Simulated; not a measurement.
## Li_La (−1) in a 64-atom cell of LiLaO2 (P2_1/c)

How does the lattice of LiLaO2 (P2_1/c) respond to Li_La at charge −1, and which states lie at the filling edge? The model is a cell of 64 host atoms with 1 La taken out and 1 Li put in.

Method: plane-wave PAW DFT, PBEsol; relaxation and single points of a defect supercell at fixed charge in a uniform background.

### 1. Set-up

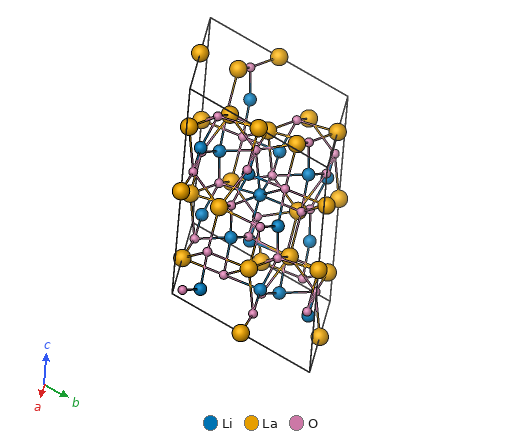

The starting structure, seen slightly off an axis (lithium blue, lanthanum orange, oxygen pink). Bonds to atoms that aren't drawn are left out. Some periodic images of atoms are drawn too.

The cell holds 64 atoms: 17 Li, 15 La and 32 O. Cell: a = 10.981 Å, b = 9.563 Å, c = 10.981 Å, α = 111.2°, β = 111.8°, γ = 111.1°. It derives from LiLaO2 (space group P2_1/c). Nearest the centre at fractional (0.313, 0.498, 0.614): Li17 at 0.00 Å, O61 at 2.41 Å, O49 at 2.45 Å, O46 at 2.46 Å, O34 at 2.48 Å, O57 at 2.50 Å, O40 at 2.53 Å, O41 at 2.54 Å. The cell carries charge −1.

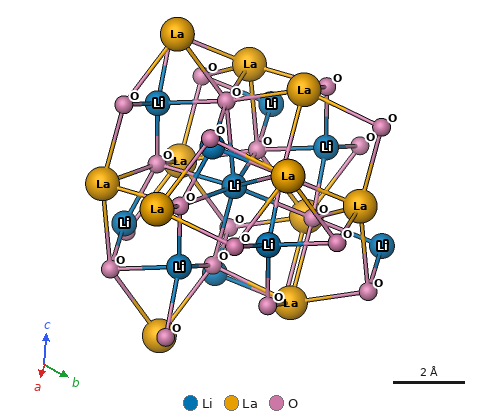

The atoms within 5 Å of the centre.

Screening for the image-charge correction: ε∞ = (4.50, 4.58, 4.51), ε0 = principal values (19.87, 20.07, 24.42), from a response run on this crystal (DFPT, PBEsol) at that run's own cell.

The cell's shortest repeat is 9.6 Å.

Spin is on, and the cell's moment is fixed at 1 μB.

### 2. Relaxing the atoms, PBEsol

Each atom starts 0.05 Å or so off its site in a random direction. Forces are taken at one point at (¼, ¼, ¼). The cell holds 1 electron more than the neutral one, with a uniform background that keeps it neutral on the whole. The electron count is odd, so at least one spin is unpaired; this run locks the moment at 1 μB.

Contents of qm1_M1.relax/input.yaml:

```yaml
crystal:
  lattice:
    - [-7.10172383, 6.15869257, 5.67639954]
    - [4.55785073, -6.15869257, 5.72242795]
    - [7.10172383, 6.15869257, -5.67639954]
  atoms:
    - { symbol: Li, position: [0.33570452, 0.3238903, 0.34722589] }
    - { symbol: Li, position: [0.33570452, 0.8238903, 0.84722589] }
    - { symbol: Li, position: [0.83570452, 0.3238903, 0.84722589] }
    - { symbol: Li, position: [0.83570452, 0.8238903, 0.34722589] }
    - { symbol: Li, position: [0.02333559, 0.4261097, 0.26181421] }
    - { symbol: Li, position: [0.02333559, 0.9261097, 0.76181421] }
    - { symbol: Li, position: [0.52333559, 0.4261097, 0.76181421] }
    - { symbol: Li, position: [0.52333559, 0.9261097, 0.26181421] }
    - { symbol: Li, position: [0.16429548, 0.1761097, 0.65277411] }
    - { symbol: Li, position: [0.16429548, 0.6761097, 0.15277411] }
    - { symbol: Li, position: [0.66429548, 0.1761097, 0.15277411] }
    - { symbol: Li, position: [0.66429548, 0.6761097, 0.65277411] }
    - { symbol: Li, position: [0.47666441, 0.0738903, 0.73818579] }
    - { symbol: Li, position: [0.47666441, 0.5738903, 0.23818579] }
    - { symbol: Li, position: [0.97666441, 0.0738903, 0.23818579] }
    - { symbol: Li, position: [0.97666441, 0.5738903, 0.73818579] }
    - { symbol: Li, position: [0.31346854, 0.49787746, 0.61403179] }
    - { symbol: La, position: [0.31346854, 0.99787746, 0.11403179] }
    - { symbol: La, position: [0.81346854, 0.49787746, 0.11403179] }
    - { symbol: La, position: [0.81346854, 0.99787746, 0.61403179] }
    - { symbol: La, position: [0.11615433, 0.25212254, 0.06559107] }
    - { symbol: La, position: [0.11615433, 0.75212254, 0.56559107] }
    - { symbol: La, position: [0.61615433, 0.25212254, 0.56559107] }
    - { symbol: La, position: [0.61615433, 0.75212254, 0.06559107] }
    - { symbol: La, position: [0.18653146, 0.00212254, 0.38596821] }
    - { symbol: La, position: [0.18653146, 0.50212254, 0.88596821] }
    - { symbol: La, position: [0.68653146, 0.00212254, 0.88596821] }
    - { symbol: La, position: [0.68653146, 0.50212254, 0.38596821] }
    - { symbol: La, position: [0.38384567, 0.24787746, 0.93440893] }
    - { symbol: La, position: [0.38384567, 0.74787746, 0.43440893] }
    - { symbol: La, position: [0.88384567, 0.24787746, 0.43440893] }
    - { symbol: La, position: [0.88384567, 0.74787746, 0.93440893] }
    - { symbol: O, position: [0.12729314, 0.05250471, 0.16469353] }
    - { symbol: O, position: [0.12729314, 0.55250471, 0.66469353] }
    - { symbol: O, position: [0.62729314, 0.05250471, 0.66469353] }
    - { symbol: O, position: [0.62729314, 0.55250471, 0.16469353] }
    - { symbol: O, position: [0.11218881, 0.19749529, 0.82478842] }
    - { symbol: O, position: [0.11218881, 0.69749529, 0.32478842] }
    - { symbol: O, position: [0.61218881, 0.19749529, 0.32478842] }
    - { symbol: O, position: [0.61218881, 0.69749529, 0.82478842] }
    - { symbol: O, position: [0.37270686, 0.44749529, 0.83530647] }
    - { symbol: O, position: [0.37270686, 0.94749529, 0.33530647] }
    - { symbol: O, position: [0.87270686, 0.44749529, 0.33530647] }
    - { symbol: O, position: [0.87270686, 0.94749529, 0.83530647] }
    - { symbol: O, position: [0.38781119, 0.30250471, 0.17521158] }
    - { symbol: O, position: [0.38781119, 0.80250471, 0.67521158] }
    - { symbol: O, position: [0.88781119, 0.30250471, 0.67521158] }
    - { symbol: O, position: [0.88781119, 0.80250471, 0.17521158] }
    - { symbol: O, position: [0.08328271, 0.18499896, 0.47130777] }
    - { symbol: O, position: [0.08328271, 0.68499896, 0.97130777] }
    - { symbol: O, position: [0.58328271, 0.18499896, 0.97130777] }
    - { symbol: O, position: [0.58328271, 0.68499896, 0.47130777] }
    - { symbol: O, position: [0.28630881, 0.06500104, 0.64828375] }
    - { symbol: O, position: [0.28630881, 0.56500104, 0.14828375] }
    - { symbol: O, position: [0.78630881, 0.06500104, 0.14828375] }
    - { symbol: O, position: [0.78630881, 0.56500104, 0.64828375] }
    - { symbol: O, position: [0.41671729, 0.31500104, 0.52869223] }
    - { symbol: O, position: [0.41671729, 0.81500104, 0.02869223] }
    - { symbol: O, position: [0.91671729, 0.31500104, 0.02869223] }
    - { symbol: O, position: [0.91671729, 0.81500104, 0.52869223] }
    - { symbol: O, position: [0.21369119, 0.43499896, 0.35171625] }
    - { symbol: O, position: [0.21369119, 0.93499896, 0.85171625] }
    - { symbol: O, position: [0.71369119, 0.43499896, 0.85171625] }
    - { symbol: O, position: [0.71369119, 0.93499896, 0.35171625] }
  host:
    repeats: [1, 1, 1]
    atoms:
      - { symbol: Li, position: [0.33570452, 0.3238903, 0.34722589] }
      - { symbol: Li, position: [0.33570452, 0.8238903, 0.84722589] }
      # ... 62 more atoms of the perfect host
total_charge: -1
basis:
  ecutwfc: 420
  xc_grid: 2
hamiltonian:
  xc: pbesol
kpoints:
  mp_grid: { grid: [1, 1, 1], shift: [0.25, 0.25, 0.25] }
magnetization:
  spin_polarized: true
  initial_magnetization: 1
  spin_locking: { lock_magnetization: hard }
scf:
  occupations: { method: fixed }
  max_iter: 100
output:
  forces: true
  charged_corrections:
    epsilon: [4.5, 4.58, 4.51]
    static_epsilon: [[20.94, 0.0, 1.74], [0.0, 19.87, 0.0], [1.74, 0.0, 23.55]]
    defect_position: [0.313469, 0.497877, 0.614032]
relax:
  f_tol: 0.02
  max_steps: 80
  random_displacement: { amplitude: 0.05, seed: 2456 }
checkpoint:
  write: "../qm1_M1.relax.run"
  compress: false
  write_wavefunctions: true
  write_every: 100000
```

Started as:

```bash
> dft run input.yaml --threads 4 --pin off --max-ram 7536MiB --backend cpu --events-out ev --progress --plain --runs-dir out
```

Numbers of over 12 decimals in the logs are rounded to 6 here.

What it wrote:

```text
[... repeated set-up lines and file paths are left out, and long positions are rounded to six places ...]
Engine: dft, aarch64-unknown-linux-gnu
Pseudopotentials: kind: paw
Pseudopotential: Li, paw, valence charge 3, recommended cutoff 420 eV (normal), Li.paw
Pseudopotential: La, paw, valence charge 11, recommended cutoff 420 eV (normal), La.paw
Pseudopotential: O, paw, valence charge 6, recommended cutoff 420 eV (normal), O.paw
Functional definition: PBEsol
  exchange = pbesol_x
  correlation = pbesol_c
Crystal: 64 atoms, lattice volume = 819.245 Å³
Basis set: ecut = 420 eV, 16015 PW (Γ), exchange–correlation on 150×128×150 points (8 copies of the dense FFT grid, shifted against one another)
Bands: 269, of which v1, the nominal top of the filled ones, is band 205 counted from 1 (204 counted from 0)
Symmetry: 1 space group operations
k-points: 1
Non-local potential: Li, projectors of the file, l = 0: 3, l = 1: 2, l = 2: 1
Non-local potential: La, projectors of the file, l = 0: 3, l = 1: 2, l = 2: 2, l = 3: 3
Non-local potential: O, projectors of the file, l = 0: 2, l = 1: 2, l = 2: 1
PAW form: soft (Blöchl's): semilocal exchange-correlation on the pseudo side does not see the compensation charge
PAW frozen core: La, regenerated for the run's functional, and the local potential with it (the file was generated under x = pbe(κ = 0.804, μ = 0.219515), c = pbe(β = 0.066725))
PAW frozen core: O, regenerated for the run's functional, and the local potential with it (the file was generated under x = pbe(κ = 0.804, μ = 0.219515), c = pbe(β = 0.066725))
PAW one-centre angular grid: Li, 110 points (default); XC on 64 Gauss nodes
PAW one-centre angular grid: La, 590 points (default); XC on 64 Gauss nodes
PAW one-centre angular grid: O, 110 points (default); XC on 64 Gauss nodes
Initial density: superposition of atomic densities (chi_scale 0.1, normalization cell, long waves kept (reshape's long-wave potential 0.20 eV rms))
Starting moments: Σ|m| = 1 μB on 64 of 64 sites
Initial wavefunctions: pseudopotential atomic-orbital guess
Functional: x = pbesol(κ = 0.804, μ = 0.123457), c = pbesol(β = 0.046)
SCF iter   1: F=—  HF=-113909.834629 eV  |F-HF|=—  |Δ(HF+E_count)|=         —  Δρ=3.91e-2 (↑3.57e-2 ↓3.91e-2)  dr2=5.24e1  dr2_m=2.03e-1  M=1.000 μB ∫|m|=1.043 μB  β_m=0.30  ethr=3.10e-3  ⟨swp⟩=5.0  Hψ=1806  notcnv=0  defer=95
preconditioner: auto → Resta (q_TF=auto, 2.430 Å⁻¹)  ε∞=6.0  [insulator: Δε(μ)=0.128 eV  Ē_g=10.726 eV  n_scr=194 (ndim 8)  ℏωp=24.1 eV  f_vac=0.000  ε∞_Penn≈6.0]
spin=Collinear: Resta preconditioning applied to the charge; magnetization (m = ρ↑ − ρ↓) channel mixes plain (no charge-response kernel on spin).
SCF iter   2: F=—  HF=-113902.268345 eV  |F-HF|=—  |Δ(HF+E_count)|=    7.57e0  Δρ=1.68e-2 (↑1.44e-2 ↓1.68e-2)  dr2=1.05e1  dr2_m=1.39e-1  M=1.000 μB ∫|m|=1.055 μB  β_m=0.36  ethr=3.10e-3  ⟨swp⟩=4.5  Hψ=884  notcnv=0  defer=123
SCF iter   3: F=—  HF=-113901.679937 eV  |F-HF|=—  |Δ(HF+E_count)|=   5.88e-1  Δρ=1.73e-2 (↑9.40e-3 ↓1.73e-2)  dr2=7.25e0  dr2_m=3.28e-1  M=1.000 μB ∫|m|=1.098 μB  β_m=0.45  ethr=2.56e-3  ⟨swp⟩=4.0  Hψ=639  notcnv=0  defer=123
SCF iter   4: F=—  HF=-113901.602598 eV  |F-HF|=—  |Δ(HF+E_count)|=   7.73e-2  Δρ=1.56e-2 (↑7.75e-3 ↓1.56e-2)  dr2=5.03e0  dr2_m=2.19e-1  M=1.000 μB ∫|m|=1.129 μB  β_m=0.41  ethr=1.77e-3  ⟨swp⟩=3.0  Hψ=750  notcnv=0  defer=124
SCF iter   5: F=—  HF=-113901.182587 eV  |F-HF|=—  |Δ(HF+E_count)|=   4.20e-1  Δρ=1.35e-2 (↑2.76e-3 ↓1.35e-2)  dr2=2.28e0  dr2_m=2.73e-1  M=1.000 μB ∫|m|=1.167 μB  β_m=0.35  ethr=1.23e-3  ⟨swp⟩=3.0  Hψ=586  notcnv=0  defer=125
SCF iter   6: F=—  HF=-113901.084554 eV  |F-HF|=—  |Δ(HF+E_count)|=   9.80e-2  Δρ=8.84e-3 (↑1.96e-3 ↓8.84e-3)  dr2=9.26e-1  dr2_m=1.26e-1  M=1.000 μB ∫|m|=1.155 μB  β_m=0.45  ethr=5.59e-4  ⟨swp⟩=2.5  Hψ=502  notcnv=0  defer=125
SCF iter   7: F=—  HF=-113901.051631 eV  |F-HF|=—  |Δ(HF+E_count)|=   3.29e-2  Δρ=6.29e-3 (↑1.54e-3 ↓6.29e-3)  dr2=4.15e-1  dr2_m=7.71e-2  M=1.000 μB ∫|m|=1.147 μB  β_m=0.65  ethr=2.26e-4  ⟨swp⟩=3.0  Hψ=500  notcnv=0  defer=125
SCF iter   8: F=—  HF=-113901.115136 eV  |F-HF|=—  |Δ(HF+E_count)|=   6.35e-2  Δρ=8.85e-3 (↑1.83e-3 ↓8.85e-3)  dr2=1.14e0  dr2_m=1.15e-1  M=1.000 μB ∫|m|=1.171 μB  β_m=0.51  ethr=1.02e-4  ⟨swp⟩=3.5  Hψ=723  notcnv=0  defer=125  recentre
SCF iter   9: F=—  HF=-113901.053594 eV  |F-HF|=—  |Δ(HF+E_count)|=   6.15e-2  Δρ=2.93e-3 (↑5.07e-4 ↓2.93e-3)  dr2=9.53e-2  dr2_m=1.59e-2  M=1.000 μB ∫|m|=1.139 μB  β_m=0.49  ethr=1.02e-4  ⟨swp⟩=3.0  Hψ=845  notcnv=0  defer=125
SCF iter  10: F=—  HF=-113901.052457 eV  |F-HF|=—  |Δ(HF+E_count)|=   1.14e-3  Δρ=2.42e-3 (↑3.34e-4 ↓2.42e-3)  dr2=5.95e-2  dr2_m=1.08e-2  M=1.000 μB ∫|m|=1.140 μB  β_m=0.74  ethr=2.33e-5  ⟨swp⟩=3.0  Hψ=583  notcnv=0  defer=125
SCF iter  11: F=—  HF=-113901.053694 eV  |F-HF|=—  |Δ(HF+E_count)|=   1.24e-3  Δρ=1.79e-3 (↑2.39e-4 ↓1.79e-3)  dr2=3.76e-2  dr2_m=5.62e-3  M=1.000 μB ∫|m|=1.142 μB  β_m=0.64  ethr=1.45e-5  ⟨swp⟩=3.0  Hψ=606  notcnv=0  defer=125
SCF iter  12: F=—  HF=-113901.051886 eV  |F-HF|=—  |Δ(HF+E_count)|=   1.81e-3  Δρ=6.62e-4 (↑1.64e-4 ↓6.62e-4)  dr2=5.18e-3  dr2_m=7.94e-4  M=1.000 μB ∫|m|=1.141 μB  β_m=0.62  ethr=9.18e-6  ⟨swp⟩=2.0  Hψ=438  notcnv=0  defer=125
[...]
relax step   6: F+E_penalty+E_count = -113902.65464145 eV  Δ(F+E_penalty+E_count) = -5.603e-2 eV  max|allowed force component| = 1.116e-1 eV/Å  Δτ_max = 0.1550 Å  (12 SCF iters, dr2 threshold 6.22e-6 eV, accepted)
relax step   7: F+E_penalty+E_count = -113902.69352636 eV  Δ(F+E_penalty+E_count) = -3.888e-2 eV  max|allowed force component| = 1.460e-1 eV/Å  Δτ_max = 0.2000 Å  (14 SCF iters, dr2 threshold 3.46e-6 eV, accepted)
relax step   8: F+E_penalty+E_count = -113902.71405477 eV  Δ(F+E_penalty+E_count) = -2.053e-2 eV  max|allowed force component| = 1.229e-1 eV/Å  Δτ_max = 0.1959 Å  (11 SCF iters, dr2 threshold 1.19e-5 eV, accepted)
relax step   9: F+E_penalty+E_count = -113902.73022121 eV  Δ(F+E_penalty+E_count) = -1.617e-2 eV  max|allowed force component| = 1.438e-1 eV/Å  Δτ_max = 0.0907 Å  (10 SCF iters, dr2 threshold 1.07e-5 eV, accepted)
relax step  10: F+E_penalty+E_count = -113902.73791223 eV  Δ(F+E_penalty+E_count) = -7.691e-3 eV  max|allowed force component| = 6.418e-2 eV/Å  Δτ_max = 0.0325 Å  (8 SCF iters, dr2 threshold 1.46e-5 eV, accepted)
relax step  11: F+E_penalty+E_count = -113902.73992564 eV  Δ(F+E_penalty+E_count) = -2.013e-3 eV  max|allowed force component| = 1.881e-2 eV/Å  Δτ_max = 0.0124 Å  (10 SCF iters, dr2 threshold 8.21e-7 eV, accepted)
[...]
relax step  12: F+E_penalty+E_count = -113902.73992567 eV  Δ(F+E_penalty+E_count) = -3.530e-8 eV  max|allowed force component| = 1.879e-2 eV/Å  Δτ_max = 0.0000 Å  (3 SCF iters, accepted)
NSCF: frozen V_eff on 1 k-points
the band table was solved once a step of the walk had ended and its energy, with any forces and stress, was formed, with the checks that follow a solve (2740 applications of the Hamiltonian). They found nothing against the state; [...]
SCF converged after 3 iterations
Magnetization: 1.0000 μB (205.0000 up, 204.0000 down)
Absolute magnetization: 1.1484 μB (∫|ρ↑−ρ↓|, with the PAW one-centre terms)
Spin contamination: 0.0008 ħ² per cell (⟨S²⟩ above its minimum at these occupations)
Per-site moments (μB) at R_I (Å): [(-0.000137382, 0.767212), (-0.000117048, 0.796682), (-0.000170009, 0.782651), [... 61 left out ...]
Free energy (F): -113902.739926 eV
Harris-Foulkes:  -113902.739926 eV  (|F-HF|=6.69e-10)
Internal energy: -113902.739926 eV  (E = F + TS)
E sigma→0 (E₀):  -113902.739926 eV
Fermi energy:    8.042036 (↑ 7.998162, ↓ 8.042036) eV
--- Per-component energies (eV) ---
  E_band       = -1485.861004
  E_kinetic    = 8906.423626
  E_local      = -16551.400171  (includes V_loc(G=0)·N_el)
  E_nonlocal   = 2457.418846
  E_hartree    = 5763.739034
  E_xc         = -4636.720560
  E_vxc        = -5499.763825  (∫ρ·V_xc dr)
  E_paw        = -85146.998426  (= ΣΔE_a)
  E_vpaw       = -2326.095303  (= ΣTr[D̂ρ^β])
  E_aug_tail   = 0.077464  (compensation charges beyond the density's cutoff)
  E_ewald      = -24698.951595
  E_core_change = 3.671855  (= ΣΔE_core)
  E_smearing   = -0.000000  (= −TS)
  E_closure    = 0.000000  (closes the sum)
  E_deformation_potential = -19.975478  (in the stress; not in F)
  Σ components = -113902.739926   (vs F -113902.739926, Δ=0.00e0)
--- Forces (eV/Å), atoms counted from 1 ---
  atom   1  Li     0.00731210     0.00436943    -0.00782807
  atom   2  Li     0.00161775    -0.00051373    -0.00215758
  [... 4 atoms left out ...]
  atom   7  Li    -0.00332998    -0.00483556    -0.00205838
  [... 9 atoms left out ...]
  atom  17  Li    -0.00974392     0.00308356    -0.00482341
  [... 16 atoms left out ...]
  atom  34  O      0.00336442    -0.00295364    -0.00158280
  [... 5 atoms left out ...]
  atom  40  O      0.00181832    -0.00394585     0.00604852
  atom  41  O      0.00034102     0.00637049     0.00348613
  [... 4 atoms left out ...]
  atom  46  O     -0.00089324     0.00883764     0.00200735
  [... 2 atoms left out ...]
  atom  49  O      0.00948287    -0.00832932     0.00148636
  [... 7 atoms left out ...]
  atom  57  O     -0.00176638     0.00445663    -0.00030163
  [... 3 atoms left out ...]
  atom  61  O      0.00117010     0.00091920     0.00462547
  [... 3 atoms left out ...]
  max |Σ_I F_I| component: 1.23e-5 eV/Å
--- Charged-cell corrections in eV (Makov–Payne, q = -1.000 e, ε = [[20.940, 0.000, 1.740], [0.000, 19.870, 0.000], [1.740, 0.000, 23.550]]) ---
  F (periodic)     = -113902.739926  (uncorrected; the corrections below are reported, never added to it)
  E_corr1          = +0.103348  (monopole, q²α_M/2ε̄L, of the cell on which ε is isotropic)
  F Makov-Payne    = -113902.636578  (F + E_corr1; no measured alignment; for a localised charge, not one spread in a band: unchecked)
  no potential alignment in this run, which stands beside a crystal: run the host's input off dft write-host-input, and read the two finished runs by dft place-levels (neither reads a slab, a wire or a sheet, whose cell leaves a vacuum)
--- Band table (eV) ---
  k-point 0 ↑: bands = ["-34.6644", "-34.5771", "-34.5652", "-34.5634", [... 261 left out ...] "13.5364", "13.5462", "13.5537", "13.5681"]
  k-point 0 ↓: bands = ["-34.6646", "-34.5778", "-34.5660", "-34.5636", [... 261 left out ...] "13.5380", "13.5475", "13.5552", "13.5698"]
--- Relaxed structure (12 steps of the walk, 12 accepted, 0 SCFs on fresh bases) ---
  F+E_penalty+E_count = -113902.73992567 eV   max|allowed force component| = 1.879e-2 eV/Å
  atoms:
    - { symbol: Li, position: [0.332890, 0.325503, 0.343967] }
    - { symbol: Li, position: [0.333952, 0.799365, 0.832664] }
    [... 4 atoms left out ...]
    - { symbol: Li, position: [0.504872, 0.443141, 0.752224] }
    [... 9 atoms left out ...]
    - { symbol: Li, position: [0.256380, 0.406705, 0.524056] }
    [... 16 atoms left out ...]
    - { symbol: O, position: [0.111620, 0.561539, 0.670368] }
    [... 5 atoms left out ...]
    - { symbol: O, position: [0.631811, 0.710498, 0.841584] }
    - { symbol: O, position: [0.382790, 0.451637, 0.853196] }
    [... 4 atoms left out ...]
    - { symbol: O, position: [0.386605, 0.819010, 0.678741] }
    [... 2 atoms left out ...]
    - { symbol: O, position: [0.084181, 0.185145, 0.467592] }
    [... 7 atoms left out ...]
    - { symbol: O, position: [0.422994, 0.329698, 0.527033] }
    [... 3 atoms left out ...]
    - { symbol: O, position: [0.204280, 0.426169, 0.343132] }
    [... 3 atoms left out ...]
```

Wall time 4.7 min (4 threads of Arm Neoverse V2, shared host); peak memory 2.6 GiB; 18 min of CPU time.

(Part 1 of 2 ends here.)

[Logs are printed without paths, hosts, clocks, repeated set-up lines and the standing remarks that a program may print on its own settings, such as how far it seeks lower states.]

[Hosts, paths, dates, database ids (printed as entryN), source tags and the programs' standing remarks are cut or masked in the printed files.]

[A defect's name tells the site on which it was built; relaxed atoms can leave that site.]

[For some hosts the program warned that the k-mesh of the response run may be too coarse for force constants and the static dielectric constant; such warnings are not shown here.]
